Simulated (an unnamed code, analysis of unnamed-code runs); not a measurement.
## Where Ca_Al-Bi_N puts its levels in the gap of AlN (P6_3mc)

Charge states of Ca_Al-Bi_N in AlN (P6_3mc), set against the band edges. Model: a cell of 72 host atoms with 1 Ca put on a site of the host and 1 Bi put on a site of the host.

Calculated with the unnamed code; place-levels on PBE runs: charge-transition levels and formation energies with image-charge correction and potential alignment at the atomic sites; PAW set soft_1.

### 1. The structure

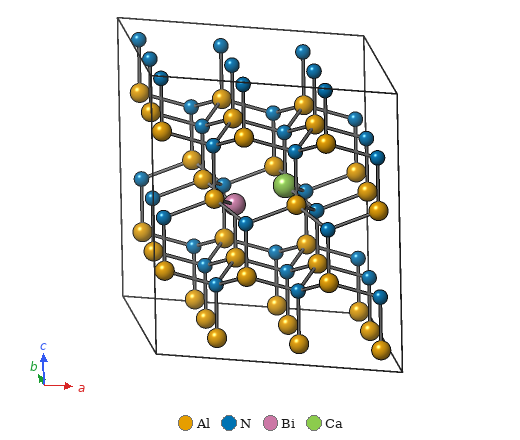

Start, viewed slightly off an axis; aluminium orange, nitrogen blue, bismuth pink, calcium green.

The cell holds 72 atoms: 35 Al, 35 N, 1 Bi and 1 Ca. Cell: a = 9.389 Å, b = 9.389 Å, c = 10.035 Å, α = 90.0°, β = 90.0°, γ = 120.0°. It derives from AlN (space group P6_3mc). Nearest the centre at fractional (0.333, 0.500, 0.470): Bi11 at 0.95 Å, Ca34 at 0.95 Å, Al9 at 2.39 Å, N40 at 2.39 Å, Al2 at 2.41 Å, N43 at 2.41 Å, N35 at 2.41 Å, Al10 at 2.41 Å.

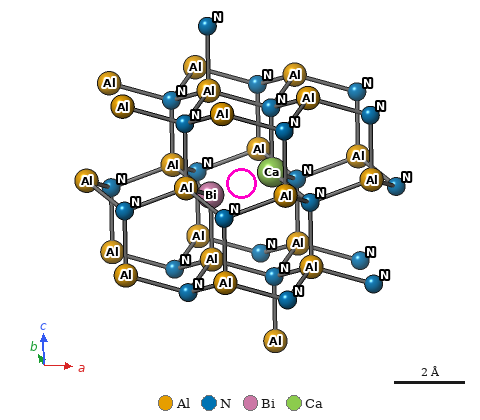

The atoms within 5 Å of the centre. A ring marks the centre wherever it is empty.

Coordinates:

```xyz
72
Lattice="9.3893 0.0000 0.0000 -4.6946 8.1313 0.0000 0.0000 0.0000 10.0348" Properties=species:S:1:pos:R:3 pbc="T T T"
Al    1.5649    0.9035    2.5049
Al    0.0000    1.8070    5.0136
N     1.5649    0.9035    4.4192
N     0.0000    1.8070    1.9104
Al    1.5649    0.9035    7.5223
Al    0.0000    1.8070   10.0310
N     1.5649    0.9035    9.4366
N     0.0000    1.8070    6.9279
Al    0.0000    3.6139    2.5049
Al   -1.5649    4.5174    5.0136
Bi    0.0000    3.6139    4.4192
N    -1.5649    4.5174    1.9104
Al    0.0000    3.6139    7.5223
Al   -1.5649    4.5174   10.0310
N     0.0000    3.6139    9.4366
N    -1.5649    4.5174    6.9279
Al   -1.5649    6.3244    2.5049
Al   -3.1298    7.2279    5.0136
N    -1.5649    6.3244    4.4192
N    -3.1298    7.2279    1.9104
Al   -1.5649    6.3244    7.5223
Al   -3.1298    7.2279   10.0310
N    -1.5649    6.3244    9.4366
N    -3.1298    7.2279    6.9279
Al    4.6946    0.9035    2.5049
Al    3.1298    1.8070    5.0136
N     4.6946    0.9035    4.4192
N     3.1298    1.8070    1.9104
Al    4.6946    0.9035    7.5223
Al    3.1298    1.8070   10.0310
N     4.6946    0.9035    9.4366
N     3.1298    1.8070    6.9279
Al    3.1298    3.6139    2.5049
Ca    1.5649    4.5174    5.0136
N     3.1298    3.6139    4.4192
N     1.5649    4.5174    1.9104
Al    3.1298    3.6139    7.5223
Al    1.5649    4.5174   10.0310
N     3.1298    3.6139    9.4366
N     1.5649    4.5174    6.9279
Al    1.5649    6.3244    2.5049
Al    0.0000    7.2279    5.0136
N     1.5649    6.3244    4.4192
N     0.0000    7.2279    1.9104
Al    1.5649    6.3244    7.5223
Al    0.0000    7.2279   10.0310
N     1.5649    6.3244    9.4366
N     0.0000    7.2279    6.9279
Al    7.8244    0.9035    2.5049
Al    6.2595    1.8070    5.0136
N     7.8244    0.9035    4.4192
N     6.2595    1.8070    1.9104
Al    7.8244    0.9035    7.5223
Al    6.2595    1.8070   10.0310
N     7.8244    0.9035    9.4366
N     6.2595    1.8070    6.9279
Al    6.2595    3.6139    2.5049
Al    4.6946    4.5174    5.0136
N     6.2595    3.6139    4.4192
N     4.6946    4.5174    1.9104
Al    6.2595    3.6139    7.5223
Al    4.6946    4.5174   10.0310
N     6.2595    3.6139    9.4366
N     4.6946    4.5174    6.9279
Al    4.6946    6.3244    2.5049
Al    3.1298    7.2279    5.0136
N     4.6946    6.3244    4.4192
N     3.1298    7.2279    1.9104
Al    4.6946    6.3244    7.5223
Al    3.1298    7.2279   10.0310
N     4.6946    6.3244    9.4366
N     3.1298    7.2279    6.9279
```

Screening for the image-charge correction: ε∞ = (4.49, 4.49, 4.72), ε0 = (8.15, 8.15, 9.65), computed on the host (DFPT, PBEsol, on the r2SCAN cell), and a cell off the functional's own equilibrium shifts the ionic part.

The cell's shortest repeat is 9.4 Å.

### 2. The runs of each charge state

Levels follow from differences of total energies between charge states, each relaxed by itself.

Random displacements of about 0.05 Å break the site symmetry at the start, so that the relaxation can reach a distorted minimum if there is one. Forces are taken at the zone centre alone. The cell holds 1 electron more than the neutral one, with a uniform background that keeps it neutral on the whole.

The sampling was tested on the host first: at the k-points planned (1x1x1 Gamma-centred) its energy lies 0.046 eV an atom from the dense-mesh value, so the final energies take a denser sampling.

One of the inputs; charge, spin and start change from state to state.

The input, qm1.relax_smeared/input.yaml:

```yaml
crystal:
  lattice:
    - [3.12975696, 3.0e-08, 0.0]
    - [-1.5648785, 2.71044902, 0.0]
    - [0.0, 0.0, 5.0174033]
  atoms:
    - { symbol: Al, position: [0.66666667, 0.33333333, 0.49923537] }
    - { symbol: Al, position: [0.33333333, 0.66666667, 0.99923537] }
    - { symbol: "N", position: [0.66666667, 0.33333333, 0.88076463] }
    - { symbol: "N", position: [0.33333333, 0.66666667, 0.38076463] }
  supercell: [3, 3, 2]
  defects:
    - { substitution: { at: 33, symbol: Ca } }
    - { substitution: { at: 10, symbol: Bi } }
total_charge: -1
basis:
  ecutwfc: 420
  xc_grid: 2
hamiltonian:
  xc: pbe
  pseudopotentials: { kind: paw, paw: { folder: soft_1 } }
kpoints:
  mp_grid: { grid: [1, 1, 1] }
scf:
  occupations: { method: fermi_dirac, width: 0.01 }
  max_iter: 80
output:
  forces: true
  charged_corrections:
    epsilon: [4.49, 4.49, 4.72]
    static_epsilon: [8.15, 8.15, 9.65]
    defect_position: [0.333333, 0.5, 0.47]
relax:
  f_tol: 0.01
  max_steps: 80
  random_displacement: { amplitude: 0.05, seed: 9303 }
checkpoint:
  write: "../qm1.relax_smeared.run"
  compress: false
  write_wavefunctions: true
  write_every: 100000
```

Run with:

```console
$ dft run input.yaml --threads 4 --pin off --max-ram 7536MiB --backend cpu --events-out ev --progress --plain --runs-dir out
```

The relaxed structure is kept and the sampling changed to a 2×2×2 shifted mesh.

The run of this state that the levels use, under PBE:

The input, qm1.point/input.yaml:

```yaml
crystal:
  checkpoint: "../qm1.relax_smeared.run"
  host: checkpoint
total_charge: -1
basis:
  ecutwfc: 420
  xc_grid: 2
hamiltonian:
  xc: pbe
  pseudopotentials: { kind: paw, paw: { folder: soft_1 } }
kpoints:
  mp_grid: { grid: [2, 2, 2], shift: [0.5, 0.5, 0.5] }
scf:
  occupations: { method: fermi_dirac, width: 0.01 }
  max_iter: 80
output:
  forces: true
  eigenvalues: true
  charged_corrections:
    epsilon: [4.49, 4.49, 4.72]
    static_epsilon: [8.15, 8.15, 9.65]
    defect_position: [0.333333, 0.5, 0.47]
  eigenstates: { localisation: true }
  populations: true
  band_densities: [{ bands: [v1, v1] }, { bands: [c1, c1] }]
  write_density: true
  write_potential: true
  volumetric_format: npy
checkpoint:
  read: "../qm1.relax_smeared.run"
  write: "../qm1.point.run"
  compress: false
  write_wavefunctions: false
  write_every: 100000
```

Relaxations under PBE at the zone centre alone; times on 4 threads of Arm Neoverse V2, shared host:

| charge | moment (μB) | occupations | outcome | steps | largest displacement against the far atoms (Å) | time |
| --- | --- | --- | --- | --- | --- | --- |
| −1 | 0 | fermi-dirac | converged | 11 | 1.12 | 37 s |
| 0 | 1 | fermi-dirac | converged | 14 | 1.09 | 90 s |

Single points under PBE at a 2×2×2 shifted mesh; times on 4 threads of Arm Neoverse V2, shared host:

```csv
charge,moment (μB),occupations,outcome,time
−1,0,fermi-dirac,converged,46 s
0,1,fermi-dirac,converged,1.8 min
```

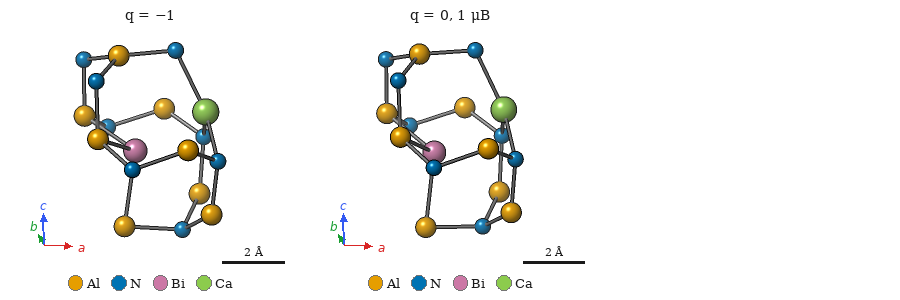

The structures near the centre after relaxation with PBE, by charge.

Distances (Å) from the ideal centre to the nearest atoms after relaxation with PBE:

```csv
charge,moment (μB),1.,2.,3.,4.,5.,6.
−1,0,Bi 0.60,Ca 2.03,Al 2.61,Al 2.62,N 2.76,N 2.77
0,1,Bi 0.73,Ca 2.00,Al 2.64,Al 2.65,N 2.69,N 2.70
```

### 3. Placing the levels, PBE

A charged cell interacts with its images and the background, and its potential has another zero than the host's. place-levels removes the first by a point-charge model, screened by the static dielectric constant since the ions have relaxed around the charge, and the second by comparing potentials at atoms far from the defect.

The host is a run of the defect-free crystal in the same cutoffs, grids and k-points, so that basis and sampling errors cancel in part in the differences. Its band edges come from a run of the primitive cell that searches the zone for them. The host is run in a cell of 36 atoms on a matching mesh. Chemical potentials are energies per atom of Al (fcc), Ca (fcc), N (N2 molecule) and Bi (A7 rhombohedral), run with the same functional and cutoff.

The input, levels.point.yaml:

```yaml
host:
  run: host.point.run
  levels_from: { run: edges.point.run }
states: [qm1.point.run, q0_M1.point.run]
geometry_from:
  qm1.point.run: qm1.relax_smeared.run
  q0_M1.point.run: q0_M1.relax_smeared.run
  host.point.run: host.relax.run
chemical_potentials:
  Al:
    energy: -537.508808
    dataset: <sha256 of the dataset>
  Ca:
    energy: -1816.860137
    dataset: <sha256 of the dataset>
  "N":
    energy: -384.01636
    dataset: "<sha256 of the dataset>"
  Bi:
    energy: -12399.235299
    dataset: "<sha256 of the dataset>"
epsilon: [4.49, 4.49, 4.72]
static_epsilon: [8.15, 8.15, 9.65]
vertical:
  - { from: qm1.point.run, to: qm1.point_neutral.run }
```

Run with:

```console
$ dft place-levels levels.point.yaml -- --threads 4 --pin off --max-ram 7536MiB
```

Numbers of over 12 decimals in the logs are rounded to 6 here.

The log of the run:

```text
[... repeated set-up lines and file paths are left out, and long positions are rounded to six places ...]
(0/-1) 2.427 eV above the valence edge, 1.594 eV under the conduction edge
formation energy of charge 0: +12.768 eV with the Fermi level at the valence edge
formation energy of charge -1: +15.195 eV with the Fermi level at the valence edge
vertical -1 to 0: no energy, since no alignment is typed
  the change from vertical[0].from (qm1.point.run) to vertical[0].to (qm1.point_neutral.run): by its potential at epsilon [4.49, 4.49, 4.72] it stands at 0.300 0.477 0.448, with an rms radius of about 2.2 Å (1.9 1.1 0.4 Å across the planes of the cell's [...]
  edges by pbe of host.levels_from (edges.point.run), its mesh sampled to repeats of 30.10 Å (the valence edge +0.198 eV and the conduction edge -0.666 eV from those of the host's own run), gap 4.021 eV; the host is sampled to repeats of 18.78 Å
  the defect's cells are sampled to repeats of 18.78 Å, like sampling
  charge 0: +0.000 eV for its dipole among its images, +0.164 omitted
  charge -1: -46545.7656 eV with its correction of -0.362 eV, at epsilon [8.15, 8.15, 9.65], aligned at sites: +0.6226 eV, mean over 32 atomic sites at or beyond 4.69 Å from the defect at [0.3333, 0.5000, 0.4700], with +0.000000 for the charge's moments and [...]
  of states[1] (q0_M1.point.run): the far atoms show a dipole or second moment of the defect's charge, for which the correction takes or leaves out 0.164 eV: further moments aren't read, and the relaxed atoms' own pattern can pass for one, so compare a larger [...]
  of states[0] (qm1.point.run): it parts from the run at its places by a charge that spreads by about 1.9 Å along one vector (1.4 Å or more is wide), by its potential at epsilon [4.49, 4.49, 4.72], taken for that of held ions (one typed too small widens it), [...]
  of vertical[0].from (qm1.point.run): its sublattices stand up to 0.0166 Å off the host's, which by the two runs' forces adds about -0.02 eV to its energy against the host's, and moves the band edges: relax the crystal first, and build the cells on it; [...]
```

Elapsed: 0.22 s, on 4 threads of Arm Neoverse V2, shared host.

Levels between the charges placed, in eV above the valence top:

```csv
,gap (eV),(0/−1)
PBE,4.02,2.43
```

Corrections by state:

| charge | moment (μB) | image terms and alignment (eV) | band filling (eV) | ε used | over the lowest of its charge, as the program ranks them, band filling apart (eV) |
| --- | --- | --- | --- | --- | --- |
| 0 | 1.0 | 0.000 | - | - | 0.000 |
| −1 | 0.0 | -0.362 | - | principal values (8.15, 8.15, 9.65) | 0.000 |

The charged structures listed were also run neutral, and place-levels reads from each pair, by the potential or the spins, how wide the charge is by which they differ; that can be the carrier of either run.

```
charge  rms radius (Å)  spread where it is widest against the cell (Å)  wide from (Å)  reading
    −1             2.2                                            1.85           1.41     wide
```

The neutral runs of these pairs need not share the spin of the lowest neutral state, and very wide values only mean spread over the cell.

From the program's caveats on the states, each cut to its opening words:

- charge 0 (1 μB): the far atoms show a dipole or second moment of the defect's charge, for which the correction takes or leaves out 0.164 eV: further moments aren't read, and [...]
- charge 0 (1 μB): its sublattices stand up to 0.0155 Å off the host's, which by the two runs' forces adds about -0.01 eV to its energy against the host's, and moves the band [...]
- charge −1: it parts from the run at its places by a charge that spreads by about 1.9 Å along one vector (1.4 Å or more is wide), by its potential at epsilon [4.49, 4.49, [...]
- charge −1: the far atoms show a dipole or second moment of the defect's charge, for which the correction takes or leaves out 0.132 eV: further moments aren't read, and [...]
- charge −1: its sublattices stand up to 0.0166 Å off the host's, which by the two runs' forces adds about -0.02 eV to its energy against the host's, and moves the band [...]

Chemical potentials of the elements' reference phases, run alike. Formation energy by charge state (elemental references; gap 4.02 eV):

```
charge  at valence top (eV)  at conduction bottom (eV)  correction included (eV)
     0                12.77                      12.77                      0.00
    −1                15.19                      11.17                     -0.36
```

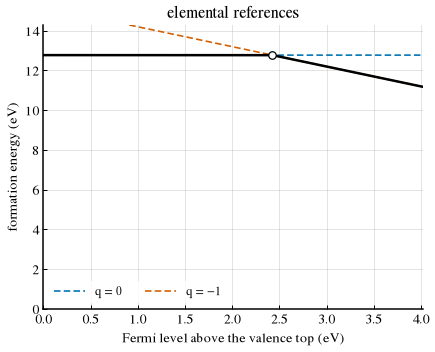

Formation energy against Fermi level; the thick line follows the lowest charge state and circles mark the transition levels.

Charge transition levels, in eV, zero at the valence-band top of the host:

|  | conduction bottom | valence top |
| --- | --- | --- |
| Ca_Al-Bi_N | 4.02 | 0.00 |

```
             level  energy (eV)
Ca_Al-Bi_N  (0/−1)         2.43
```

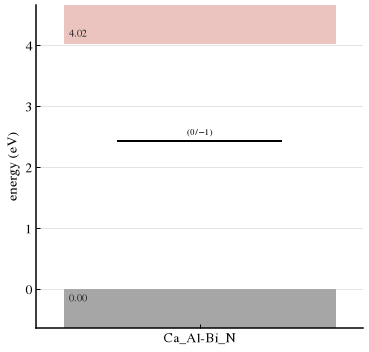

Charge transition levels. Shaded: valence and conduction bands.

### 4. Effect of the sampling

The relaxations' own energies give the levels at their sampling, for comparison.

The input, levels.relax_mesh.yaml:

```yaml
host:
  run: host.relax.run
  levels_from: { run: edges.relax.run }
states: [qm1.relax_smeared.run, q0_M1.relax_smeared.run]
chemical_potentials:
  Al:
    energy: -537.508808
    dataset: <sha256 of the dataset>
  Ca:
    energy: -1816.860137
    dataset: <sha256 of the dataset>
  "N":
    energy: -384.01636
    dataset: "<sha256 of the dataset>"
  Bi:
    energy: -12399.235299
    dataset: "<sha256 of the dataset>"
```

Run with:

```console
$ dft place-levels levels.relax_mesh.yaml -- --threads 4 --pin off --max-ram 7536MiB
```

The log of the run:

```text
(0/-1) 2.655 eV above the valence edge, 1.366 eV under the conduction edge
formation energy of charge 0: +12.503 eV with the Fermi level at the valence edge
formation energy of charge -1: +15.158 eV with the Fermi level at the valence edge
  edges by pbe of host.levels_from (edges.relax.run), its mesh sampled to repeats of 30.10 Å (the valence edge -0.055 eV and the conduction edge -0.037 eV from those of the host's own run), gap 4.021 eV; the host is sampled to repeats of 9.39 Å
[... the lines on each state left out ...]
```

Wall time 0.1 s (4 threads).

Levels between neighbouring charges, in eV above the valence top:

|  | gap (eV) | (0/−1) |
| --- | --- | --- |
| the zone centre alone | 4.02 | 2.66 |
| a 2×2×2 shifted mesh | 4.02 | 2.43 |

Going from the zone centre alone to a 2×2×2 shifted mesh moves the levels that carry no band-filling term by up to 0.23 eV and formation energies against the elements by up to 0.27 eV.

### 5. Results

```
gap of the host                                                             : 4.02 eV (PBE)
level (0/minus 1)                                                           : 2.43 eV above the valence top
lowest of the charges placed, just above the valence top (0.02 eV)          : 0
lowest of the charges placed, just below the conduction bottom (0.02 eV)    : −1
lowest formation energy at mid-gap of the charges run, elemental references : 12.77 eV
```

What this shows: Of the charges placed (−1 and 0), the lowest changes at 2.43 eV (0/−1) above the valence top, in a gap of 4.02 eV. Charges above 0 and below −1 were not placed, so these runs say nothing of levels that involve them. States placed: 0 at 1 μB; −1 at 0 μB. Other spin states or structures, where not listed, weren't placed. Ca and Bi is taken at its element; compounds, which aren't counted here, bound the chemical potentials and would shift these formation energies. Going from the zone centre alone to a 2×2×2 shifted mesh moves the levels that carry no band-filling term by up to 0.23 eV and formation energies against the elements by up to 0.27 eV. What this leaves open: PBE makes the gap too small and tends to spread out bound carriers; where a gas molecule sets a chemical potential or the host's formation energy, its binding is uncorrected; spin–orbit coupling, which can matter with heavy atoms, is left out; force components of up to 0.34 eV/Å remain in a run at the final settings.

[Logs are printed without paths, hosts, clocks, repeated set-up lines and the standing remarks that a program may print on its own settings, such as how far it seeks lower states.]

[Hosts, paths, dates, database ids (printed as entryN), source tags and the programs' standing remarks are cut or masked in the printed files.]

[Where a table of states has a column of steps, it counts the stored structures, which are thinned; the runs took as many ionic steps or more.]

[A defect's name tells the site on which it was built; relaxed atoms can leave that site.]

[For some hosts the program warned that the k-mesh of the response run may be too coarse for force constants and the static dielectric constant; such warnings are not shown here.]
